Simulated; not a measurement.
**GaHO (triplet): B2PLYP, RPA-PBE over vertical spin and charge gaps, cc-pVTZ**

Aim: run GaHO (triplet) with these functionals over vertical spin and charge gaps, and hold them against the top wave-function level at the same points.

Computed with an electronic-structure code, Gaussian basis. Level: cc-pVTZ, all electrons in the functionals, frozen cores in the correlation of double hybrids and RPA.

Plan: B2PLYP, RPA-PBE, at charge 0, triplet; charge 0, singlet; charge 0, quintet; charge 1, doublet; charge 1, quartet.

12 further runs of the same task are left out: 8 for a known fault of the program, 4 set aside as unsound or not needed.

## (1) The geometry

The geometry is a PBE0/def2-TZVP stationary point (not a proven minimum). No spin-orbit coupling is included. The filled d shell of Ga may be among the frozen orbitals whatever the setting's name suggests; the logs give the count.

3 atoms, charge 0, spin multiplicity 3.

Atoms are counted from 1 here; the program's logs count them from 0.

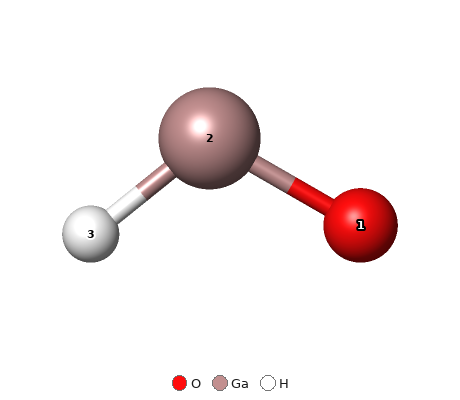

The geometry (oxygen red, gallium pink, hydrogen white); atoms are numbered from 1 in the order of the file.

No dispersion term is added.

The geometry shown and the zero of energy belong to the point charge 0, triplet. The yardstick, UCCSDT(Q), and other wave-function levels (R restricted, U unrestricted, valence and pair active spaces) come from earlier runs.

## (2) B2PLYP, charge 0, triplet

Contents of in.yaml:

```yaml
crystal:
  periodic: [false, false, false]
  atoms:
    - {symbol: O, position_ang: [0.000000, 0.086163, 1.502239]}
    - {symbol: Ga, position_ang: [0.000000, -0.040211, -0.330094]}
    - {symbol: H, position_ang: [0.000000, 1.413842, -1.011723]}
basis:
  gaussian: {orbitals: cc-pVTZ}
magnetization: {spin_polarized: true, initial_magnetization: 2}
hamiltonian: {xc: {name: B2PLYP}}
correlation: {electrons: outside_noble_gas}
```

The run is started by

```console
> dft run in.yaml --threads 1 --pin off --events-out ev --progress --plain --max-ram 4096MiB --backend cpu
```

The log of the run:

```text
Functional definition: B2PLYP
  name "B2PLYP"
  cite "Grimme, J. Chem. Phys. 124, 034108 (2006) doi:10.1063/1.2148954"
  cite "Becke, Phys. Rev. A 38, 3098 (1988) doi:10.1103/PhysRevA.38.3098"
  cite "Lee, Yang & Parr, Phys. Rev. B 37, 785 (1988) doi:10.1103/PhysRevB.37.785"
  parameter a = 0.53
  parameter c = 0.27
  exchange = (1 - a)*b88_x + a*exact_x
  correlation = (1 - c)*lyp_c + c*(mp2_os + mp2_ss)
544 factors; integrals over basis functions are off by at most 9.8e-4 eV
mean field evaluation 1: about -54421.1652 eV, gradient 2.8e1 eV
mean field evaluation 2: about -54421.1835 eV, gradient 2.8e1 eV
mean field evaluation 4: about -54424.9448 eV, gradient 2.7e0 eV
mean field evaluation 8: about -54425.1401 eV, gradient 1.0e0 eV
mean field evaluation 16: about -54425.2675 eV, gradient 4.0e-2 eV
mean field evaluation 32: about -54425.1907 eV, gradient 2.8e-1 eV
mean field evaluation 64: about -54425.0849 eV, gradient 8.1e-1 eV
mean field -54425.26753321 eV, -2000.0916910741 hartree, gradient 7.6e-6 eV, S^2 2.013271; 6 other end points of the search recorded, 0 dependent functions left out
15 core orbitals not correlated, not the lowest: weight in the atoms' cores, before any rotation towards them, 0.660 or more for the frozen orbitals, at most 0.342 for the correlated occupied ones
reference -54425.26765555 eV, -2000.0916955700 hartree; 6, 4 occupied and 66, 68 virtual orbitals, 544 factors
second order -8.21570530 eV of doubles, -0.00000000 eV of singles
Total energy: -54427.48589598 eV, -2000.1732144023 hartree
```

It took 9.5 s on 1 thread of AMD EPYC 7R13, shared host.

From the report: ⟨S²⟩ of the determinant 2.013 (pure triplet: 2.00).

## (3) B2PLYP, charge 0, singlet

Changes to in.yaml since step 2:

```diff
@@ -8,3 +8,3 @@
   gaussian: {orbitals: cc-pVTZ}
-magnetization: {spin_polarized: true, initial_magnetization: 2}
+magnetization: {spin_polarized: true, initial_magnetization: 0}
 hamiltonian: {xc: {name: B2PLYP}}
```

The command is unchanged.

The log of the run:

```text
Functional definition: B2PLYP
  name "B2PLYP"
  cite "Grimme, J. Chem. Phys. 124, 034108 (2006) doi:10.1063/1.2148954"
  cite "Becke, Phys. Rev. A 38, 3098 (1988) doi:10.1103/PhysRevA.38.3098"
  cite "Lee, Yang & Parr, Phys. Rev. B 37, 785 (1988) doi:10.1103/PhysRevB.37.785"
  parameter a = 0.53
  parameter c = 0.27
  exchange = (1 - a)*b88_x + a*exact_x
  correlation = (1 - c)*lyp_c + c*(mp2_os + mp2_ss)
544 factors; integrals over basis functions are off by at most 9.8e-4 eV
mean field evaluation 1: about -54413.6163 eV, gradient 4.9e1 eV
mean field evaluation 2: about -54413.6311 eV, gradient 4.9e1 eV
mean field evaluation 4: about -54422.5060 eV, gradient 1.8e1 eV
mean field evaluation 8: about -54424.7962 eV, gradient 9.9e-1 eV
mean field evaluation 16: about -54424.8053 eV, gradient 2.5e-2 eV
mean field evaluation 32: about -54424.8253 eV, gradient 1.2e0 eV
mean field evaluation 64: about -54425.5319 eV, gradient 1.4e-1 eV
mean field evaluation 96: about -54425.1495 eV, gradient 5.7e0 eV
mean field evaluation 128: about -54364.4247 eV, gradient 5.4e1 eV
mean field -54425.53302032 eV, -2000.1014475456 hartree, gradient 2.4e-6 eV, S^2 0.837316; 9 other end points of the search recorded, 0 dependent functions left out
15 core orbitals not correlated, not the lowest: weight in the atoms' cores, before any rotation towards them, 0.703 or more for the frozen orbitals, at most 0.299 for the correlated occupied ones
reference -54425.53314322 eV, -2000.1014520621 hartree; 5, 5 occupied and 67, 67 virtual orbitals, 544 factors
second order -8.82485385 eV of doubles, -0.00000000 eV of singles
Total energy: -54427.91585376 eV, -2000.1890150593 hartree
```

Wall time 14 s (1 thread of AMD EPYC 7R13, shared host); peak memory 0.25 GiB.

From the report: ⟨S²⟩ of the determinant 0.837 (pure singlet: 0.00). The determinant is far from a pure spin state, so its energy mixes those of several spin states (harmless only where they are near-degenerate, as at dissociation).

From charge 0, triplet: -41.5 kJ/mol.

## (4) B2PLYP, charge 0, quintet

Changes to in.yaml since step 3:

```diff
@@ -8,3 +8,3 @@
   gaussian: {orbitals: cc-pVTZ}
-magnetization: {spin_polarized: true, initial_magnetization: 0}
+magnetization: {spin_polarized: true, initial_magnetization: 4}
 hamiltonian: {xc: {name: B2PLYP}}
```

Launched as before.

The log of the run:

```text
Functional definition: B2PLYP
  name "B2PLYP"
  cite "Grimme, J. Chem. Phys. 124, 034108 (2006) doi:10.1063/1.2148954"
  cite "Becke, Phys. Rev. A 38, 3098 (1988) doi:10.1103/PhysRevA.38.3098"
  cite "Lee, Yang & Parr, Phys. Rev. B 37, 785 (1988) doi:10.1103/PhysRevB.37.785"
  parameter a = 0.53
  parameter c = 0.27
  exchange = (1 - a)*b88_x + a*exact_x
  correlation = (1 - c)*lyp_c + c*(mp2_os + mp2_ss)
544 factors; integrals over basis functions are off by at most 9.8e-4 eV
mean field evaluation 1: about -54419.2911 eV, gradient 1.1e1 eV
mean field evaluation 2: about -54419.3241 eV, gradient 1.1e1 eV
mean field evaluation 4: about -54420.3467 eV, gradient 1.9e0 eV
mean field evaluation 8: about -54420.3875 eV, gradient 4.0e-1 eV
mean field evaluation 16: about -54420.3895 eV, gradient 2.7e-2 eV
mean field evaluation 32: about -54420.2517 eV, gradient 6.3e-1 eV
mean field -54420.38958832 eV, -1999.9124299059 hartree, gradient 9.7e-6 eV, S^2 6.023892; 4 other end points of the search recorded, 0 dependent functions left out
15 core orbitals not correlated, not the lowest: weight in the atoms' cores, before any rotation towards them, 0.840 or more for the frozen orbitals, at most 0.167 for the correlated occupied ones
reference -54420.38971383 eV, -1999.9124345182 hartree; 7, 3 occupied and 65, 69 virtual orbitals, 544 factors
second order -6.82633050 eV of doubles, -0.00000000 eV of singles
Total energy: -54422.23282306 eV, -1999.9801675332 hartree
```

It took 7 s on 1 thread of AMD EPYC 7R13, shared host; peak memory 0.26 GiB.

From the report: ⟨S²⟩ of the determinant 6.024 (pure quintet: 6.00).

From charge 0, triplet: +506.8 kJ/mol.

## (5) B2PLYP, charge 1, doublet

Changes to in.yaml since step 4:

```diff
@@ -8,3 +8,4 @@
   gaussian: {orbitals: cc-pVTZ}
-magnetization: {spin_polarized: true, initial_magnetization: 4}
+total_charge: 1
+magnetization: {spin_polarized: true, initial_magnetization: 1}
 hamiltonian: {xc: {name: B2PLYP}}
```

The command is unchanged.

The log of the run:

```text
Functional definition: B2PLYP
  name "B2PLYP"
  cite "Grimme, J. Chem. Phys. 124, 034108 (2006) doi:10.1063/1.2148954"
  cite "Becke, Phys. Rev. A 38, 3098 (1988) doi:10.1103/PhysRevA.38.3098"
  cite "Lee, Yang & Parr, Phys. Rev. B 37, 785 (1988) doi:10.1103/PhysRevB.37.785"
  parameter a = 0.53
  parameter c = 0.27
  exchange = (1 - a)*b88_x + a*exact_x
  correlation = (1 - c)*lyp_c + c*(mp2_os + mp2_ss)
544 factors; integrals over basis functions are off by at most 9.8e-4 eV
mean field evaluation 1: about -54382.1670 eV, gradient 8.4e1 eV
mean field evaluation 2: about -54382.1840 eV, gradient 8.4e1 eV
mean field evaluation 4: about -54400.7310 eV, gradient 4.4e1 eV
mean field evaluation 8: about -54416.2123 eV, gradient 1.7e0 eV
mean field evaluation 16: about -54416.4723 eV, gradient 1.4e-1 eV
mean field evaluation 32: about -54416.4743 eV, gradient 4.4e-5 eV
mean field evaluation 64: about -54374.4136 eV, gradient 3.3e1 eV
mean field -54416.47425592 eV, -1999.7685440940 hartree, gradient 5.9e-6 eV, S^2 0.794251; 4 other end points of the search recorded, 0 dependent functions left out
15 core orbitals not correlated, not the lowest: weight in the atoms' cores, before any rotation towards them, 0.672 or more for the frozen orbitals, at most 0.333 for the correlated occupied ones
reference -54416.47437891 eV, -1999.7685486137 hartree; 5, 4 occupied and 67, 68 virtual orbitals, 544 factors
second order -8.41740469 eV of doubles, -0.00000000 eV of singles
Total energy: -54418.74707817 eV, -1999.8520687713 hartree
```

It took 8.5 s on 1 thread of AMD EPYC 7R13, shared host; peak memory 0.26 GiB.

From the report: ⟨S²⟩ of the determinant 0.794 (pure doublet: 0.75).

From charge 0, triplet: +843.2 kJ/mol.

## (6) B2PLYP, charge 1, quartet

Changes to in.yaml since step 5:

```diff
@@ -9,3 +9,3 @@
 total_charge: 1
-magnetization: {spin_polarized: true, initial_magnetization: 1}
+magnetization: {spin_polarized: true, initial_magnetization: 3}
 hamiltonian: {xc: {name: B2PLYP}}
```

The command is unchanged.

The log of the run:

```text
Functional definition: B2PLYP
  name "B2PLYP"
  cite "Grimme, J. Chem. Phys. 124, 034108 (2006) doi:10.1063/1.2148954"
  cite "Becke, Phys. Rev. A 38, 3098 (1988) doi:10.1103/PhysRevA.38.3098"
  cite "Lee, Yang & Parr, Phys. Rev. B 37, 785 (1988) doi:10.1103/PhysRevB.37.785"
  parameter a = 0.53
  parameter c = 0.27
  exchange = (1 - a)*b88_x + a*exact_x
  correlation = (1 - c)*lyp_c + c*(mp2_os + mp2_ss)
544 factors; integrals over basis functions are off by at most 9.8e-4 eV
mean field evaluation 1: about -54403.3975 eV, gradient 5.0e1 eV
mean field evaluation 2: about -54403.4191 eV, gradient 5.0e1 eV
mean field evaluation 4: about -54413.3459 eV, gradient 7.3e0 eV
mean field evaluation 8: about -54414.4360 eV, gradient 8.7e-1 eV
mean field evaluation 16: about -54414.5800 eV, gradient 6.5e-1 eV
mean field evaluation 32: about -54414.6150 eV, gradient 2.5e-5 eV
mean field evaluation 64: about -54370.0269 eV, gradient 3.1e1 eV
mean field -54414.61502653 eV, -1999.7002186743 hartree, gradient 6.4e-6 eV, S^2 3.774063; 6 other end points of the search recorded, 0 dependent functions left out
15 core orbitals not correlated, not the lowest: weight in the atoms' cores, before any rotation towards them, 0.728 or more for the frozen orbitals, at most 0.277 for the correlated occupied ones
reference -54414.61514800 eV, -1999.7002231380 hartree; 6, 3 occupied and 66, 69 virtual orbitals, 544 factors
second order -6.14286924 eV of doubles, -0.00000000 eV of singles
Total energy: -54416.27372269 eV, -1999.7611746339 hartree
```

Run time: 7.5 s. Hardware: 1 thread of AMD EPYC 7R13, shared host; peak memory 0.26 GiB.

From the report: ⟨S²⟩ of the determinant 3.774 (pure quartet: 3.75).

From charge 0, triplet: +1081.8 kJ/mol.

(Continued in part 2 of 2.)
